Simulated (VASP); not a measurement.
# Nb3Sb: structure and properties in VASP, part 4 of 5

Aim: relax Nb3Sb, then compute properties on the relaxed cell. The start is a cell from a database of measured crystal structures.

VASP 6.6.1, plane waves and PAW; the level of theory is named at each step.

Still holding for the runs below: The k-mesh is coarse for a metal.

So far. Step 6 (Bands along the symmetry lines (PBEsol + D3(BJ))): There is no gap at this level. Step 7 (Density of states (PBEsol + D3(BJ))): The finer mesh and the other smearing move the Fermi level by -0.04 eV from the 5×5×5 run, a small shift, which tests the Fermi level alone. Of the states within 0.3 eV of the Fermi level, the largest shares in the PAW spheres are Nb d 61 %. The rest lies in smaller channels or between the spheres. The relaxed cell has a = 5.171 Å (conventional setting).

### Step 8. Bands along the symmetry lines (PBEsol + D3(BJ) + SOC)

This step: PBEsol with D3(BJ), spin-orbit coupling; plane waves and PAW (Nb_sv, Sb) (VASP 6.6.1).

Levels along the symmetry lines show where the bands peak and cross; KPOINTS_OPT computes them in the converged potential. Spin-orbit coupling needs spinors and the noncollinear program, where each band holds one electron.

Contents of INCAR:

```
SYSTEM = Nb3Sb
PREC = Accurate
ENCUT = 400
EDIFF = 1E-06
NELM = 100
ISMEAR = 1
SIGMA = 0.2
LREAL = .FALSE.
ALGO = Normal
GGA = PS
IVDW = 12
LNONCOLLINEAR = .TRUE.
MAGMOM = 0 0 0 0 0 0 0 0 0 0 0 0 0 0 0 0 0 0 0 0 0 0 0 0
NBANDS = 108
GGA_COMPAT = .FALSE.
LASPH = .TRUE.
LSORBIT = .TRUE.
LMAXMIX = 4
LORBIT = 11
LWAVE = .FALSE.
LCHARG = .FALSE.
KPAR = 4
```

Contents of POSCAR:

```
Nb3Sb
1.0
    5.1714333228      0.0000000000      0.0000000000
    0.0000000000      5.1714333228      0.0000000000
    0.0000000000      0.0000000000      5.1714333228
Nb Sb
6 2
Direct
    0.2500000000      0.0000000000      0.5000000000
    0.5000000000      0.7500000000      0.0000000000
    0.7500000000      0.0000000000      0.5000000000
    0.5000000000      0.2500000000      0.0000000000
    0.0000000000      0.5000000000      0.7500000000
    0.0000000000      0.5000000000      0.2500000000
    0.0000000000      0.0000000000      0.0000000000
    0.5000000000      0.5000000000      0.5000000000
```

Contents of KPOINTS:

```
Automatic mesh
0
Gamma
4 4 4
0 0 0
```

Contents of KPOINTS_OPT:

```
Line mode
12
Line-mode
Reciprocal
  0.00000000   0.00000000   0.00000000 GAMMA
  0.00000000   0.50000000   0.00000000 X

  0.00000000   0.50000000   0.00000000 X
  0.50000000   0.50000000   0.00000000 M

  0.50000000   0.50000000   0.00000000 M
  0.00000000   0.00000000   0.00000000 GAMMA

  0.00000000   0.00000000   0.00000000 GAMMA
  0.50000000   0.50000000   0.50000000 R

  0.50000000   0.50000000   0.50000000 R
  0.00000000   0.50000000   0.00000000 X

  0.50000000   0.50000000   0.00000000 M
  0.50000000   0.50000000   0.50000000 R
```

The projector-augmented-wave data sets are Nb_sv and Sb (PBE family, release 64).

Command:

```console
$ mpirun -np 4 vasp_ncl
```

The program printed:

```text
[... set-up lines as in an earlier step ...]
 entering main loop
       N       E                     dE             d eps       ncg     rms          rms(c)
DAV:   1     0.997511586535E+03    0.99751E+03   -0.40095E+04  2168   0.138E+03
DAV:   2     0.142986205788E+02   -0.98321E+03   -0.95513E+03  2596   0.580E+02
DAV:   3    -0.716832568673E+02   -0.85982E+02   -0.83406E+02  3392   0.124E+02
DAV:   4    -0.803402517632E+02   -0.86570E+01   -0.85779E+01  3872   0.357E+01
DAV:   5    -0.808132119913E+02   -0.47296E+00   -0.47109E+00  3528   0.766E+00    0.213E+01
DAV:   6    -0.784043838879E+02    0.24088E+01   -0.52510E+00  3144   0.132E+01    0.821E+00
DAV:   7    -0.780511329712E+02    0.35325E+00   -0.17020E+00  3400   0.645E+00    0.320E+00
DAV:   8    -0.780446197558E+02    0.65132E-02   -0.12947E-01  3280   0.142E+00    0.188E+00
DAV:   9    -0.780414999668E+02    0.31198E-02   -0.54048E-02  2560   0.120E+00    0.219E-01
DAV:  10    -0.780408124818E+02    0.68748E-03   -0.73845E-03  3064   0.421E-01    0.212E-01
DAV:  11    -0.780409945719E+02   -0.18209E-03   -0.12251E-03  3400   0.164E-01    0.668E-02
DAV:  12    -0.780410222832E+02   -0.27711E-04   -0.11282E-04  3472   0.509E-02    0.322E-02
DAV:  13    -0.780410202638E+02    0.20195E-05   -0.76007E-06  2848   0.137E-02    0.174E-02
DAV:  14    -0.780410182720E+02    0.19918E-05   -0.21965E-06  2056   0.117E-02    0.448E-03
DAV:  15    -0.780410179061E+02    0.36587E-06   -0.25205E-07  1584   0.334E-03
   1 F= -.84342013E+02 E0= -.84345454E+02  d E =0.103240E-01  mag=     0.0000    -0.0000    -0.0000
 Start KPOINTS_OPT (optional k-point list driver)
k-point batch [1-10\72]
       N       E                     dE             ncg
DAV:   1     0.297864053515E+04   -0.72348E+03     2216
DAV:   2    -0.680170492467E+04   -0.97803E+04     2564
DAV:   3    -0.769233718285E+04   -0.89063E+03     3464
DAV:   4    -0.777215680678E+04   -0.79820E+02     3784
DAV:   5    -0.777744726237E+04   -0.52905E+01     3584
DAV:   6    -0.777766545906E+04   -0.21820E+00     3760
DAV:   7    -0.777767869394E+04   -0.13235E-01     3712
DAV:   8    -0.777767947278E+04   -0.77884E-03     3544
DAV:   9    -0.777767953692E+04   -0.64142E-04     2824
DAV:  10    -0.777767954279E+04   -0.58676E-05     2312
DAV:  11    -0.777767954336E+04   -0.56603E-06     1824
[...]
k-point batch [71-72\72]
       N       E                     dE             ncg
DAV:   1     0.173435773360E+05   -0.38423E+04      448
DAV:   2     0.153607198992E+05   -0.19829E+04      516
DAV:   3     0.151943219891E+05   -0.16640E+03      632
DAV:   4     0.151728383840E+05   -0.21484E+02      800
DAV:   5     0.151717566089E+05   -0.10818E+01      632
DAV:   6     0.151716765644E+05   -0.80044E-01      808
DAV:   7     0.151716737669E+05   -0.27975E-02      688
DAV:   8     0.151716734161E+05   -0.35086E-03      704
DAV:   9     0.151716733966E+05   -0.19414E-04      536
DAV:  10     0.151716733940E+05   -0.26013E-05      464
DAV:  11     0.151716733938E+05   -0.20041E-06      376
```

Wall time 3.8 min (4 MPI ranks of Intel Xeon 6975P-C (Granite Rapids), shared host); peak memory 2.2 GiB.

From OUTCAR (step 8):

```text
   k-points           NKPTS =     10   k-points in BZ     NKDIM =     10   number of bands    NBANDS=    108

   NELECT =      88.0000    total number of electrons

 E-fermi :  12.5234

 k-point     1 :       0.0000    0.0000    0.0000
  band No.  band energies     occupation
    ...
     84      11.6524      1.00000
     85      12.3161      1.02852
     86      12.3161      1.02852
     87      12.3161      1.02852
     88      12.3161      1.02852
     89      13.8264     -0.00000
     90      13.8264     -0.00000
     91      14.9009     -0.00000
     92      14.9009     -0.00000
     93      14.9614     -0.00000
    ...

 Edisp (eV)   -6.30099

  Total      -0.43552    -0.43552    -0.43552     0.00000     0.00000     0.00000
  in kB      -5.04533    -5.04533    -5.04533     0.00000     0.00000     0.00000
  external pressure =       -5.05 kB  Pullay stress =        0.00 kB

 POSITION                                       TOTAL-FORCE (eV/Angst)
 -----------------------------------------------------------------------------------
      1.29286      0.00000      2.58572        -0.000000      0.000000     -0.000000
      2.58572      3.87857      0.00000         0.000000     -0.000000     -0.000000
      3.87857      0.00000      2.58572        -0.000000     -0.000000     -0.000000
      2.58572      1.29286      0.00000         0.000000     -0.000000     -0.000000
      0.00000      2.58572      3.87857         0.000000      0.000000     -0.000000
      0.00000      2.58572      1.29286         0.000000      0.000000      0.000000
      0.00000      0.00000      0.00000         0.000000      0.000000     -0.000000
      2.58572      2.58572      2.58572         0.000000      0.000000     -0.000000
 -----------------------------------------------------------------------------------
    total drift:                                0.000000      0.000000      0.000000

  FREE ENERGIE OF THE ION-ELECTRON SYSTEM (eV)
  ---------------------------------------------------
  free  energy   TOTEN  =       -84.3420125587 eV

  energy  without entropy=      -84.3523365992  energy(sigma->0) =      -84.34545391

 Spin-Orbit-Coupling matrix elements
 Ion:    1  E_soc:     -0.1773904
 Ion:    2  E_soc:     -0.1773904
 Ion:    3  E_soc:     -0.1773904
 Ion:    4  E_soc:     -0.1773904
 Ion:    5  E_soc:     -0.1773904
 Ion:    6  E_soc:     -0.1773904
 Ion:    7  E_soc:     -0.1107815
 Ion:    8  E_soc:     -0.1107815

 magnetization (x)
# of ion       s       p       d       tot
------------------------------------------
    1        0.000   0.000   0.000   0.000
    2       -0.000   0.000  -0.000  -0.000
    3        0.000   0.000   0.000   0.000
    4       -0.000  -0.000   0.000  -0.000
    5        0.000   0.000   0.000   0.000
    6        0.000  -0.000   0.000   0.000
    7        0.000  -0.000  -0.000  -0.000
    8        0.000   0.000  -0.000   0.000
--------------------------------------------------
tot          0.000   0.000  -0.000  -0.000

 magnetization (y)
# of ion       s       p       d       tot
------------------------------------------
    1       -0.000   0.000   0.000  -0.000
    2        0.000   0.000   0.000   0.000
    3       -0.000   0.000  -0.000  -0.000
    4        0.000   0.000   0.000   0.000
    5       -0.000  -0.000   0.000  -0.000
    6       -0.000   0.000   0.000  -0.000
    7        0.000   0.000   0.000   0.000
    8        0.000   0.000   0.000   0.000
--------------------------------------------------
tot         -0.000   0.000  -0.000  -0.000

 magnetization (z)
# of ion       s       p       d       tot
------------------------------------------
    1        0.000   0.000   0.000   0.000
    2        0.000  -0.000   0.000   0.000
    3       -0.000  -0.000   0.000  -0.000
    4        0.000   0.000  -0.000   0.000
    5        0.000   0.000   0.000   0.000
    6        0.000   0.000   0.000   0.000
    7        0.000   0.000  -0.000   0.000
    8        0.000  -0.000  -0.000   0.000
--------------------------------------------------
tot          0.000  -0.000   0.000   0.000

[... 8 parts as in an earlier step ...]

[... 8 further parts left out ...]
```

Numbers from this step:

- SCF cycles: 15
- bands: 108
- irreducible k-points: 10
- free energy (TOTEN): -84.3420 eV
- energy at zero smearing: -84.3455 eV
- Fermi energy: 12.52 eV
- pressure: -0.5045 GPa

On-site spin-orbit energy by atom:

```csv
atom,on-site spin-orbit energy (eV)
Nb1,-0.177
Nb2,-0.177
Nb3,-0.177
Nb4,-0.177
Nb5,-0.177
Nb6,-0.177
Sb7,-0.111
Sb8,-0.111
```

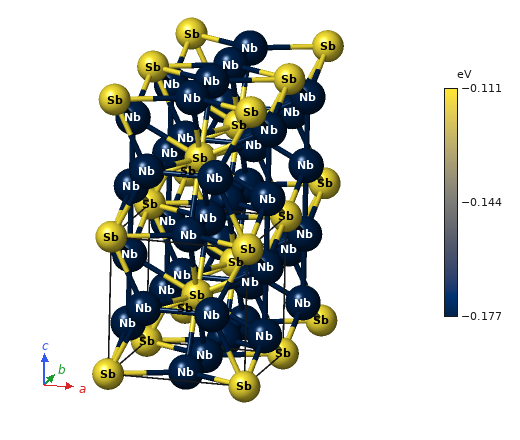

Atoms coloured by on-site spin-orbit energy. 1×2×2 cells are drawn. Some periodic images of atoms are drawn too.

Electronic bands along the path, in eV, zero at the Fermi level; # counts the bands kept:

```csv
point,#33,#34,#37,#38,#39,#40,#41,#42
Γ,-0.21,-0.21,1.30,1.30,2.38,2.38,2.44,2.44
X,-0.56,-0.56,1.48,1.48,1.48,1.48,2.14,2.14
M,-0.01,-0.01,0.43,0.43,0.49,0.49,0.51,0.51
Γ,-0.21,-0.21,1.30,1.30,2.38,2.38,2.44,2.44
R,-0.10,-0.10,-0.05,-0.05,-0.05,-0.05,-0.05,-0.05
X,-0.56,-0.56,1.48,1.48,1.48,1.48,2.14,2.14
jump to M,-0.01,-0.01,0.43,0.43,0.49,0.49,0.51,0.51
R,-0.10,-0.10,-0.05,-0.05,-0.05,-0.05,-0.05,-0.05
```

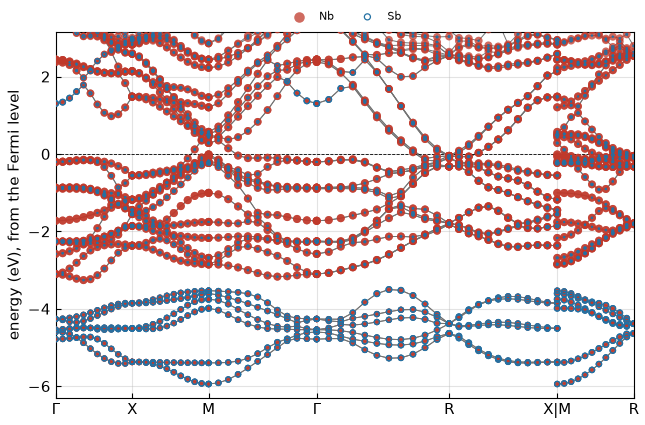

Electronic bands along the path; dots are coloured as in the legend, and their area grows with the weight.

At these settings, which differ from those of the relaxation, the cell is under a tension of 0.5 GPa.

(Part 4 of 5 ends here.)

[Lines on the potential files, build, host, timing and source positions are cut from VASP's logs without a mark.]

[Logs are printed without paths, hosts, clocks, repeated set-up lines and the standing remarks that a program may print on its own settings, such as how far it seeks lower states.]

[Hosts, paths, dates, database ids (printed as entryN), source tags and the programs' standing remarks are cut or masked in the printed files.]

[A measured line is paired with the nearest computed mode of its activity, which favours agreement.]

[In band tables of VASP the shares of atoms and orbitals are scaled to a sum of 1 inside the atoms' spheres.]
